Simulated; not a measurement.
# The self-interstitial Si_i (8-fold void) in SiO2 (P3_221) at charge +3

Wanted: the geometry of Si_i (8-fold void) at charge +3 in SiO2 (P3_221), and the states that it brings. We take a cell of 72 host atoms with 1 Si put in.

Method: plane-wave PAW DFT, PBEsol, HSE06 and PBE0; relaxation and single points of a defect supercell at fixed charge in a uniform background.

## 1. Starting point

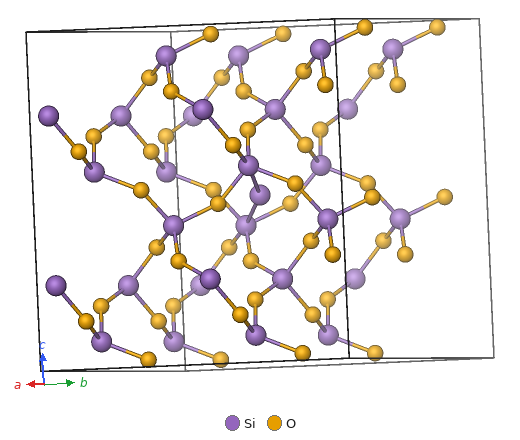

The cell as given, slightly off an axis (silicon purple, oxygen orange). Some periodic images of atoms are drawn too.

The cell holds 73 atoms: 25 Si and 48 O. Its edges and angles: a = 9.896 Å, b = 9.896 Å, c = 10.882 Å, α = 90.0°, β = 90.0°, γ = 120.0°. It derives from SiO2 (space group P3_221). Nearest the centre at fractional (1.000, 0.174, 0.417): Si73 at 0.00 Å, O53 at 2.28 Å, O4 at 2.28 Å, O59 at 2.28 Å, O7 at 2.28 Å, O15 at 2.39 Å, O45 at 2.39 Å, Si11 at 2.48 Å. The cell carries charge +3.

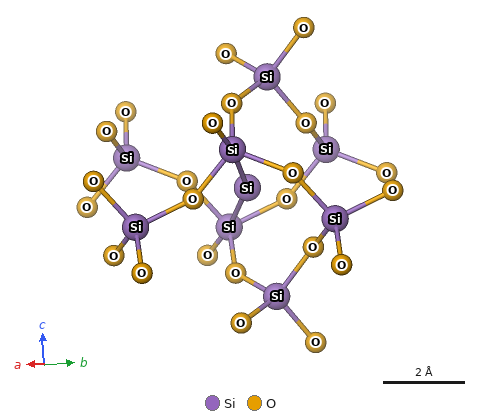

The atoms within 5 Å of the centre.

As a file:

```xyz
73
Lattice="9.8965 0.0000 0.0000 -4.9482 8.5706 0.0000 0.0000 0.0000 10.8825" Properties=species:S:1:pos:R:3 pbc="T T T"
Si   -1.1635    2.0152    1.8137
Si    1.3106    2.2701    0.0000
Si    2.3270    0.0000    3.6275
O    -1.0939    3.1405    2.9817
O     0.7926    3.6624    4.7954
O     0.3013    1.7677    1.1679
O     1.3802    1.1448    4.2733
O     2.7754    2.5176    0.6458
O     3.2668    0.6229    2.4595
Si   -1.1635    2.0152    7.2550
Si    1.3106    2.2701    5.4412
Si    2.3270    0.0000    9.0687
O    -1.0939    3.1405    8.4229
O     0.7926    3.6624   10.2367
O     0.3013    1.7677    6.6092
O     1.3802    1.1448    9.7145
O     2.7754    2.5176    6.0870
O     3.2668    0.6229    7.9008
Si   -3.6376    6.3005    1.8137
Si   -1.1635    6.5554    0.0000
Si   -0.1471    4.2853    3.6275
O    -3.5680    7.4258    2.9817
O    -1.6815    7.9477    4.7954
O    -2.1728    6.0530    1.1679
O    -1.0939    5.4301    4.2733
O     0.3013    6.8029    0.6458
O     0.7926    4.9082    2.4595
Si   -3.6376    6.3005    7.2550
Si   -1.1635    6.5554    5.4412
Si   -0.1471    4.2853    9.0687
O    -3.5680    7.4258    8.4229
O    -1.6815    7.9477   10.2367
O    -2.1728    6.0530    6.6092
O    -1.0939    5.4301    9.7145
O     0.3013    6.8029    6.0870
O     0.7926    4.9082    7.9008
Si    3.7848    2.0152    1.8137
Si    6.2589    2.2701    0.0000
Si    7.2752    0.0000    3.6275
O     3.8543    3.1405    2.9817
O     5.7409    3.6624    4.7954
O     5.2495    1.7677    1.1679
O     6.3284    1.1448    4.2733
O     7.7236    2.5176    0.6458
O     8.2150    0.6229    2.4595
Si    3.7848    2.0152    7.2550
Si    6.2589    2.2701    5.4412
Si    7.2752    0.0000    9.0687
O     3.8543    3.1405    8.4229
O     5.7409    3.6624   10.2367
O     5.2495    1.7677    6.6092
O     6.3284    1.1448    9.7145
O     7.7236    2.5176    6.0870
O     8.2150    0.6229    7.9008
Si    1.3106    6.3005    1.8137
Si    3.7848    6.5554    0.0000
Si    4.8011    4.2853    3.6275
O     1.3802    7.4258    2.9817
O     3.2668    7.9477    4.7954
O     2.7754    6.0530    1.1679
O     3.8543    5.4301    4.2733
O     5.2495    6.8029    0.6458
O     5.7409    4.9082    2.4595
Si    1.3106    6.3005    7.2550
Si    3.7848    6.5554    5.4412
Si    4.8011    4.2853    9.0687
O     1.3802    7.4258    8.4229
O     3.2668    7.9477   10.2367
O     2.7754    6.0530    6.6092
O     3.8543    5.4301    9.7145
O     5.2495    6.8029    6.0870
O     5.7409    4.9082    7.9008
Si    9.0367    1.4892    4.5344
```

The host's dielectric constants go in as inputs: (2.49, 2.49, 2.52) for the electrons alone, (4.63, 4.63, 4.85) with the ions, from a response run on this crystal (DFPT, PBEsol) at that run's own cell.

The cell's shortest repeat is 9.9 Å.

Spin is on, and the cell's moment is fixed at 1 μB.

## 2. Relaxing the atoms, PBEsol

Random displacements of about 0.05 Å break the site symmetry at the start, so that the relaxation can reach a distorted minimum if there is one. Forces are taken at one point at (¼, ¼, ¼). The cell holds 3 electrons fewer than the neutral one, with a uniform background that keeps it neutral on the whole. The electron count is odd, so at least one spin is unpaired; this run locks the moment at 1 μB.

qp3_M1.relax/input.yaml reads:

```yaml
crystal:
  lattice:
    - [4.94823701, 0.0, 0.0]
    - [-2.4741185, 4.28529895, 0.0]
    - [0.0, 0.0, 5.44124108]
  atoms:
    - { symbol: Si, position: [0.0, 0.470263, 0.333333] }
    - { symbol: Si, position: [0.529737, 0.529737, 0.0] }
    - { symbol: Si, position: [0.470263, 0.0, 0.666667] }
    - { symbol: O, position: [0.145358, 0.732865, 0.547981] }
    - { symbol: O, position: [0.587508, 0.854642, 0.881314] }
    - { symbol: O, position: [0.267135, 0.412492, 0.214648] }
    - { symbol: O, position: [0.412492, 0.267135, 0.785352] }
    - { symbol: O, position: [0.854642, 0.587508, 0.118686] }
    - { symbol: O, position: [0.732865, 0.145358, 0.452019] }
  supercell: [2, 2, 2]
  defects:
    - { interstitial: { symbol: Si, position: [1.0, 0.173757, 0.416667] } }
total_charge: 3
basis:
  ecutwfc: 420
  xc_grid: 2
hamiltonian:
  xc: pbesol
  pseudopotentials: { kind: paw, paw: { folder: soft_1 }, xc_functional: pbe }
kpoints:
  mp_grid: { grid: [1, 1, 1], shift: [0.25, 0.25, 0.25] }
magnetization:
  spin_polarized: true
  initial_magnetization: 1
  spin_locking: { lock_magnetization: hard }
scf:
  occupations: { method: fixed }
  max_iter: 100
output:
  forces: true
  charged_corrections:
    epsilon: [2.49, 2.49, 2.52]
    static_epsilon: [4.63, 4.63, 4.85]
    defect_position: [1.0, 0.17373, 0.416667]
relax:
  f_tol: 0.02
  max_steps: 60
  random_displacement: { amplitude: 0.05, seed: 2110 }
checkpoint:
  write: "../qp3_M1.relax.run"
  compress: false
  write_wavefunctions: true
  write_every: 100000
```

Launch:

```
$ dft run input.yaml --threads 8 --pin off --max-ram 18841MiB --backend cpu --events-out ev --progress --plain --runs-dir out
```

Numbers of over 12 decimals in the logs are rounded to 6 here.

The log of the run:

```text
[... repeated set-up lines and file paths are left out, and long positions are rounded to six places ...]
Engine: dft, aarch64-unknown-linux-gnu
Pseudopotentials: kind: paw
Pseudopotential: Si, paw, valence charge 4, recommended cutoff 420 eV (normal), soft_1/Si.paw
Pseudopotential: O, paw, valence charge 6, recommended cutoff 420 eV (normal), soft_1/O.paw
Functional definition: PBEsol
  exchange = pbesol_x
  correlation = pbesol_c
Crystal: 73 atoms, lattice volume = 923.038 Å³
Basis set: ecut = 420 eV, 18049 PW (Γ), exchange–correlation on 144×144×150 points (8 copies of the dense FFT grid, shifted against one another)
Bands: 266, of which v1, the nominal top of the filled ones, is band 193 counted from 1 (192 counted from 0)
Symmetry: 1 space group operations
k-points: 1
Non-local potential: Si, projectors of the file, l = 0: 2, l = 1: 2, l = 2: 1
Non-local potential: O, projectors of the file, l = 0: 2, l = 1: 2, l = 2: 1
PAW form: soft (Blöchl's): semilocal exchange-correlation on the pseudo side does not see the compensation charge
PAW frozen core: Si, regenerated for the run's functional, and the local potential with it (the file was generated under x = pbe(κ = 0.804, μ = 0.219515), c = pbe(β = 0.066725))
PAW frozen core: O, regenerated for the run's functional, and the local potential with it (the file was generated under x = pbe(κ = 0.804, μ = 0.219515), c = pbe(β = 0.066725))
PAW one-centre angular grid: Si, 110 points (default); XC on 64 Gauss nodes
PAW one-centre angular grid: O, 110 points (default); XC on 64 Gauss nodes
Initial density: superposition of atomic densities (chi_scale 0.1, normalization cell, long waves kept (reshape's long-wave potential 0.31 eV rms))
Starting moments: Σ|m| = 1 μB on 73 of 73 sites
Initial wavefunctions: pseudopotential atomic-orbital guess
Functional: x = pbesol(κ = 0.804, μ = 0.123457), c = pbesol(β = 0.046)
SCF iter   1: F=—  HF=-42590.784670 eV  |F-HF|=—  |Δ(HF+E_count)|=         —  Δρ=6.85e-2 (↑6.78e-2 ↓6.85e-2)  dr2=1.59e2  dr2_m=1.21e-1  M=1.000 μB ∫|m|=1.040 μB  β_m=0.30  ethr=3.10e-3  ⟨swp⟩=5.0  Hψ=1738  notcnv=0  defer=142
preconditioner: auto → Resta (q_TF=auto, 2.358 Å⁻¹)  ε∞=2.8  [insulator: Δε(μ)=1.272 eV  Ē_g=17.752 eV  n_scr=212 (ndim 8)  ℏωp=24.0 eV  f_vac=0.005  ε∞_Penn≈2.8]
spin=Collinear: Resta preconditioning applied to the charge; magnetization (m = ρ↑ − ρ↓) channel mixes plain (no charge-response kernel on spin).
SCF iter   2: F=—  HF=-42553.701429 eV  |F-HF|=—  |Δ(HF+E_count)|=    3.71e1  Δρ=3.16e-2 (↑3.00e-2 ↓3.16e-2)  dr2=3.26e1  dr2_m=3.10e-1  M=1.000 μB ∫|m|=1.049 μB  β_m=0.40  ethr=3.10e-3  ⟨swp⟩=3.0  Hψ=946  notcnv=0  defer=142
SCF iter   3: F=—  HF=-42547.072855 eV  |F-HF|=—  |Δ(HF+E_count)|=    6.63e0  Δρ=1.97e-2 (↑1.43e-2 ↓1.97e-2)  dr2=7.19e0  dr2_m=2.68e-1  M=1.000 μB ∫|m|=1.129 μB  β_m=0.44  ethr=3.10e-3  ⟨swp⟩=3.0  Hψ=837  notcnv=0  defer=143
SCF iter   4: F=—  HF=-42546.164107 eV  |F-HF|=—  |Δ(HF+E_count)|=   9.09e-1  Δρ=1.17e-2 (↑8.35e-3 ↓1.17e-2)  dr2=2.69e0  dr2_m=1.27e-1  M=1.000 μB ∫|m|=1.107 μB  β_m=0.52  ethr=1.87e-3  ⟨swp⟩=2.0  Hψ=774  notcnv=0  defer=142
SCF iter   5: F=—  HF=-42546.166644 eV  |F-HF|=—  |Δ(HF+E_count)|=   2.54e-3  Δρ=9.53e-3 (↑4.84e-3 ↓9.53e-3)  dr2=1.77e0  dr2_m=9.67e-2  M=1.000 μB ∫|m|=1.115 μB  β_m=0.47  ethr=6.99e-4  ⟨swp⟩=2.5  Hψ=769  notcnv=0  defer=143
SCF iter   6: F=—  HF=-42546.147045 eV  |F-HF|=—  |Δ(HF+E_count)|=   1.96e-2  Δρ=1.13e-2 (↑1.57e-3 ↓1.13e-2)  dr2=2.03e0  dr2_m=2.31e-1  M=1.000 μB ∫|m|=1.157 μB  β_m=0.52  ethr=4.59e-4  ⟨swp⟩=2.0  Hψ=511  notcnv=0  defer=141
SCF iter   7: F=—  HF=-42546.049870 eV  |F-HF|=—  |Δ(HF+E_count)|=   9.72e-2  Δρ=7.12e-3 (↑1.05e-3 ↓7.12e-3)  dr2=8.45e-1  dr2_m=9.58e-2  M=1.000 μB ∫|m|=1.124 μB  β_m=0.43  ethr=4.59e-4  ⟨swp⟩=2.0  Hψ=552  notcnv=0  defer=140
SCF iter   8: F=—  HF=-42546.056158 eV  |F-HF|=—  |Δ(HF+E_count)|=   6.29e-3  Δρ=8.04e-3 (↑7.67e-4 ↓8.04e-3)  dr2=1.03e0  dr2_m=1.33e-1  M=1.000 μB ∫|m|=1.142 μB  β_m=0.34  ethr=2.20e-4  ⟨swp⟩=1.0  Hψ=470  notcnv=0  defer=140
SCF iter   9: F=—  HF=-42546.027474 eV  |F-HF|=—  |Δ(HF+E_count)|=   2.87e-2  Δρ=5.32e-3 (↑7.50e-4 ↓5.32e-3)  dr2=4.35e-1  dr2_m=5.79e-2  M=1.000 μB ∫|m|=1.118 μB  β_m=0.35  ethr=2.20e-4  ⟨swp⟩=1.0  Hψ=393  notcnv=0  defer=139
SCF iter  10: F=—  HF=-42546.030912 eV  |F-HF|=—  |Δ(HF+E_count)|=   3.44e-3  Δρ=3.98e-3 (↑5.29e-4 ↓3.98e-3)  dr2=2.64e-1  dr2_m=3.30e-2  M=1.000 μB ∫|m|=1.120 μB  β_m=0.39  ethr=1.13e-4  ⟨swp⟩=1.0  Hψ=393  notcnv=0  defer=139
SCF iter  11: F=—  HF=-42546.026800 eV  |F-HF|=—  |Δ(HF+E_count)|=   4.11e-3  Δρ=3.68e-3 (↑4.14e-4 ↓3.68e-3)  dr2=2.12e-1  dr2_m=2.89e-2  M=1.000 μB ∫|m|=1.114 μB  β_m=0.41  ethr=6.86e-5  ⟨swp⟩=1.0  Hψ=471  notcnv=0  defer=140
SCF iter  12: F=—  HF=-42546.029030 eV  |F-HF|=—  |Δ(HF+E_count)|=   2.23e-3  Δρ=2.74e-3 (↑3.32e-4 ↓2.74e-3)  dr2=1.23e-1  dr2_m=1.53e-2  M=1.000 μB ∫|m|=1.104 μB  β_m=0.35  ethr=5.52e-5  ⟨swp⟩=1.5  Hψ=394  notcnv=0  defer=140
SCF iter  13: F=—  HF=-42546.027149 eV  |F-HF|=—  |Δ(HF+E_count)|=   1.88e-3  Δρ=2.11e-3 (↑2.25e-4 ↓2.11e-3)  dr2=6.82e-2  dr2_m=9.25e-3  M=1.000 μB ∫|m|=1.105 μB  β_m=0.34  ethr=3.21e-5  ⟨swp⟩=1.0  Hψ=393  notcnv=0  defer=140
SCF iter  14: F=—  HF=-42546.026547 eV  |F-HF|=—  |Δ(HF+E_count)|=   6.02e-4  Δρ=1.47e-3 (↑1.39e-4 ↓1.47e-3)  dr2=3.35e-2  dr2_m=4.52e-3  M=1.000 μB ∫|m|=1.100 μB  β_m=0.34  ethr=1.77e-5  ⟨swp⟩=1.0  Hψ=393  notcnv=0  defer=140
SCF iter  15: F=—  HF=-42546.026527 eV  |F-HF|=—  |Δ(HF+E_count)|=   2.03e-5  Δρ=9.94e-4 (↑9.57e-5 ↓9.94e-4)  dr2=1.55e-2  dr2_m=2.07e-3  M=1.000 μB ∫|m|=1.099 μB  β_m=0.41  ethr=8.71e-6  ⟨swp⟩=1.0  Hψ=393  notcnv=0  defer=139
SCF iter  16: F=—  HF=-42546.026691 eV  |F-HF|=—  |Δ(HF+E_count)|=   1.64e-4  Δρ=6.44e-4 (↑5.22e-5 ↓6.44e-4)  dr2=7.06e-3  dr2_m=8.50e-4  M=1.000 μB ∫|m|=1.100 μB  β_m=0.28  ethr=4.03e-6  ⟨swp⟩=1.0  Hψ=393  notcnv=0  defer=140
SCF iter  17: F=—  HF=-42546.025685 eV  |F-HF|=—  |Δ(HF+E_count)|=   1.01e-3  Δρ=8.63e-4 (↑3.51e-5 ↓8.63e-4)  dr2=1.17e-2  dr2_m=1.57e-3  M=1.000 μB ∫|m|=1.101 μB  β_m=0.26  ethr=1.83e-6  ⟨swp⟩=1.0  Hψ=462  notcnv=0  defer=139
SCF iter  18: F=—  HF=-42546.025677 eV  |F-HF|=—  |Δ(HF+E_count)|=   8.18e-6  Δρ=8.07e-4 (↑3.84e-5 ↓8.07e-4)  dr2=9.92e-3  dr2_m=1.36e-3  M=1.000 μB ∫|m|=1.100 μB  β_m=0.19  ethr=1.83e-6  ⟨swp⟩=1.0  Hψ=393  notcnv=0  defer=139
SCF iter  19: F=—  HF=-42546.025637 eV  |F-HF|=—  |Δ(HF+E_count)|=   3.97e-5  Δρ=5.06e-4 (↑2.98e-5 ↓5.06e-4)  dr2=4.04e-3  dr2_m=5.33e-4  M=1.000 μB ∫|m|=1.100 μB  β_m=0.22  ethr=1.83e-6  ⟨swp⟩=1.0  Hψ=393  notcnv=0  defer=139
[...]
relax step   8: F+E_penalty+E_count = -42551.65139809 eV  Δ(F+E_penalty+E_count) = -5.327e-2 eV  max|allowed force component| = 3.908e-1 eV/Å  Δτ_max = 0.2000 Å  (7 SCF iters, dr2 threshold 2.17e-5 eV, accepted)
relax step   9: F+E_penalty+E_count = -42551.70432758 eV  Δ(F+E_penalty+E_count) = -5.293e-2 eV  max|allowed force component| = 1.446e-1 eV/Å  Δτ_max = 0.1213 Å  (6 SCF iters, dr2 threshold 4.48e-5 eV, accepted)
relax step  10: F+E_penalty+E_count = -42551.71514353 eV  Δ(F+E_penalty+E_count) = -1.082e-2 eV  max|allowed force component| = 1.575e-1 eV/Å  Δτ_max = 0.0631 Å  (7 SCF iters, dr2 threshold 2.86e-6 eV, accepted)
relax step  11: F+E_penalty+E_count = -42551.71794450 eV  Δ(F+E_penalty+E_count) = -2.801e-3 eV  max|allowed force component| = 1.146e-1 eV/Å  Δτ_max = 0.0229 Å  (6 SCF iters, dr2 threshold 3.40e-6 eV, accepted)
relax step  12: F+E_penalty+E_count = -42551.71943111 eV  Δ(F+E_penalty+E_count) = -1.487e-3 eV  max|allowed force component| = 1.486e-1 eV/Å  Δτ_max = 0.1036 Å  (7 SCF iters, dr2 threshold 6.96e-6 eV, accepted)
relax step  13: F+E_penalty+E_count = -42551.72377481 eV  Δ(F+E_penalty+E_count) = -4.344e-3 eV  max|allowed force component| = 1.256e-1 eV/Å  Δτ_max = 0.0260 Å  (5 SCF iters, dr2 threshold 1.17e-5 eV, accepted)
relax step  14: F+E_penalty+E_count = -42551.72504720 eV  Δ(F+E_penalty+E_count) = -1.272e-3 eV  max|allowed force component| = 1.220e-1 eV/Å  Δτ_max = 0.0672 Å  (7 SCF iters, dr2 threshold 1.13e-5 eV, accepted)
relax step  15: F+E_penalty+E_count = -42551.34541636 eV  Δ(F+E_penalty+E_count) = +3.796e-1 eV  max|allowed force component| = 1.938e0 eV/Å  Δτ_max = 0.2000 Å  (7 SCF iters, dr2 threshold 1.07e-5 eV, rejected (line search))
relax step  16: F+E_penalty+E_count = -42551.72835714 eV  Δ(F+E_penalty+E_count) = -3.310e-3 eV  max|allowed force component| = 6.726e-2 eV/Å  Δτ_max = 0.0201 Å  (10 SCF iters, accepted)
relax step  17: F+E_penalty+E_count = -42551.72884936 eV  Δ(F+E_penalty+E_count) = -4.922e-4 eV  max|allowed force component| = 1.728e-2 eV/Å  Δτ_max = 0.0208 Å  (6 SCF iters, dr2 threshold 1.37e-6 eV, accepted)
iter 1 solved again at ethr=9.28e-11 eV; its pass at ethr=3.10e-3 eV (dr2=3.57e-7 eV) is discarded
SCF iter   1: F=—  HF=-42551.728849 eV  |F-HF|=—  |Δ(HF+E_count)|=         —  Δρ=3.50e-6 (↑3.50e-6 ↓3.39e-6)  dr2=3.57e-7  dr2_m=3.32e-9  M=1.000 μB ∫|m|=1.046 μB  β_m=0.30  ethr=9.28e-11  ⟨swp⟩=1.0  Hψ=1212  notcnv=0  defer=139
SCF iter   2: F=—  HF=-42551.728849 eV  |F-HF|=—  |Δ(HF+E_count)|=   1.38e-8  Δρ=1.89e-6 (↑1.89e-6 ↓1.76e-6)  dr2=1.19e-7  dr2_m=1.86e-9  M=1.000 μB ∫|m|=1.046 μB  β_m=0.45  ethr=9.27e-11  ⟨swp⟩=2.5  Hψ=759  notcnv=0  defer=139
SCF iter   3: F=-42551.728850 eV  HF=-42551.728849 eV  |F-HF|=3.65e-8  |Δ(HF+E_count)|=   7.43e-8  Δρ=8.60e-7 (↑8.60e-7 ↓8.03e-7)  dr2=3.29e-8  dr2_m=4.07e-10  M=1.000 μB ∫|m|=1.046 μB  ethr=2.60e-11  ⟨swp⟩=3.5  Hψ=1215  notcnv=0
SCF 18 converged in 3 iterations: F = -42551.728850 eV  dr2 = 3.29e-8
relax step  18: F+E_penalty+E_count = -42551.72884951 eV  Δ(F+E_penalty+E_count) = -1.506e-7 eV  max|allowed force component| = 1.724e-2 eV/Å  Δτ_max = 0.0000 Å  (3 SCF iters, accepted)
NSCF: frozen V_eff on 1 k-points
the band table was solved once a step of the walk had ended and its energy, with any forces and stress, was formed, with the checks that follow a solve (2895 applications of the Hamiltonian). They found nothing against the state; [...]
SCF converged after 3 iterations
Magnetization: 1.0000 μB (193.0000 up, 192.0000 down)
Absolute magnetization: 1.0461 μB (∫|ρ↑−ρ↓|, with the PAW one-centre terms)
Spin contamination: 0.0019 ħ² per cell (⟨S²⟩ above its minimum at these occupations)
Per-site moments (μB) at R_I (Å): [(0.000142118, 0.659255), (-1.1812036944265418e-5, 0.667239), (0.00105215, 0.655548), [... 70 left out ...]
Free energy (F): -42551.728850 eV
Harris-Foulkes:  -42551.728849 eV  (|F-HF|=3.65e-8)
Internal energy: -42551.728850 eV  (E = F + TS)
E sigma→0 (E₀):  -42551.728850 eV
Fermi energy:    4.074704 (↑ 4.074704, ↓ 2.670822) eV
--- Per-component energies (eV) ---
  E_band       = -1684.454395
  E_kinetic    = 9290.026907
  E_local      = -23423.213909  (includes V_loc(G=0)·N_el)
  E_nonlocal   = 3071.505492
  E_hartree    = 8551.366427
  E_xc         = -4788.034476
  E_vxc        = -5545.590446  (∫ρ·V_xc dr)
  E_paw        = -20026.132618  (= ΣΔE_a)
  E_vpaw       = -2179.954289  (= ΣTr[D̂ρ^β])
  E_aug_tail   = 0.039758  (compensation charges beyond the density's cutoff)
  E_ewald      = -15229.769267
  E_core_change = 2.482837  (= ΣΔE_core)
  E_smearing   = -0.000000  (= −TS)
  E_closure    = 0.000000  (closes the sum)
  E_deformation_potential = 35.819669  (in the stress; not in F)
  Σ components = -42551.728850   (vs F -42551.728850, Δ=0.00e0)
--- Forces (eV/Å), atoms counted from 1 ---
  atom   1  Si    -0.00162059    -0.00171542    -0.01365015
  atom   2  Si    -0.00081289     0.00130388     0.00239215
  [... 1 atom left out ...]
  atom   4  O      0.00123702    -0.00454523     0.00605097
  atom   5  O     -0.00065423    -0.00045791     0.00144886
  [... 1 atom left out ...]
  atom   7  O     -0.01342944     0.00417730     0.00514199
  [... 3 atoms left out ...]
  atom  11  Si     0.00498773     0.00006416     0.00220434
  [... 3 atoms left out ...]
  atom  15  O      0.00366547     0.00637378    -0.01210124
  [... 23 atoms left out ...]
  atom  39  Si    -0.00704675    -0.00686681    -0.00139328
  [... 5 atoms left out ...]
  atom  45  O      0.00478016     0.00257445     0.00440923
  [... 7 atoms left out ...]
  atom  53  O      0.01186268    -0.00125459    -0.01085853
  [... 5 atoms left out ...]
  atom  59  O      0.00734683     0.01267301    -0.00648229
  [... 13 atoms left out ...]
  atom  73  Si     0.00512042    -0.01070895     0.01723636
  max |Σ_I F_I| component: 3.93e-5 eV/Å
--- Charged-cell corrections in eV (Makov–Payne, q = +3.000 e, ε = [4.630, 4.630, 4.850]) ---
  F (periodic)     = -42551.728850  (uncorrected; the corrections below are reported, never added to it)
  E_corr1          = +4.019862  (monopole, q²α_M/2ε̄L, of the cell on which ε is isotropic)
  F Makov-Payne    = -42547.708987  (F + E_corr1; no measured alignment; for a localised charge, not one spread in a band: unchecked)
  no potential alignment in this run, which stands beside a crystal: run the host's input off dft write-host-input, and read the two finished runs by dft place-levels (neither reads a slab, a wire or a sheet, whose cell leaves a vacuum)
--- Band table (eV) ---
  k-point 0 ↑: bands = ["-18.5524", "-17.7049", "-17.2144", "-16.6648", [... 258 left out ...] "14.0226", "14.0825", "14.1396", "14.1749"]
  k-point 0 ↓: bands = ["-18.4723", "-17.6140", "-17.1434", "-16.6335", [... 258 left out ...] "14.0479", "14.0965", "14.1575", "14.1894"]
--- Relaxed structure (18 steps of the walk, 17 accepted, 0 SCFs on fresh bases) ---
  F+E_penalty+E_count = -42551.72884951 eV   max|allowed force component| = 1.724e-2 eV/Å
  atoms:
    - { symbol: Si, position: [0.000691, 0.244115, 0.160819] }
    - { symbol: Si, position: [0.262275, 0.268083, -0.005188] }
    [... 1 atom left out ...]
    - { symbol: O, position: [0.073569, 0.358141, 0.282025] }
    - { symbol: O, position: [0.303236, 0.427750, 0.439117] }
    [... 1 atom left out ...]
    - { symbol: O, position: [0.179875, 0.119536, 0.399218] }
    [... 3 atoms left out ...]
    - { symbol: Si, position: [0.282926, 0.273629, 0.500610] }
    [... 3 atoms left out ...]
    - { symbol: O, position: [0.105295, 0.187687, 0.579847] }
    [... 23 atoms left out ...]
    - { symbol: Si, position: [0.722105, -0.003018, 0.319790] }
    [... 5 atoms left out ...]
    - { symbol: O, position: [0.863200, 0.078173, 0.222163] }
    [... 7 atoms left out ...]
    - { symbol: O, position: [0.911518, 0.259190, 0.544141] }
    [... 5 atoms left out ...]
    - { symbol: O, position: [0.828108, 0.947283, 0.433474] }
    [... 13 atoms left out ...]
    - { symbol: Si, position: [0.001370, 0.123246, 0.435454] }
```

The job ended after 3 min (8 threads of Arm Neoverse V2, shared host; peak memory 2.7 GiB; 23 min of CPU time).

(Part 1 of 3 ends here.)

[Logs are printed without paths, hosts, clocks, repeated set-up lines and the standing remarks that a program may print on its own settings, such as how far it seeks lower states.]

[Hosts, paths, dates, database ids (printed as entryN), source tags and the programs' standing remarks are cut or masked in the printed files.]

[A defect's name tells the site on which it was built; relaxed atoms can leave that site.]

[For some hosts the program warned that the k-mesh of the response run may be too coarse for force constants and the static dielectric constant; such warnings are not shown here.]
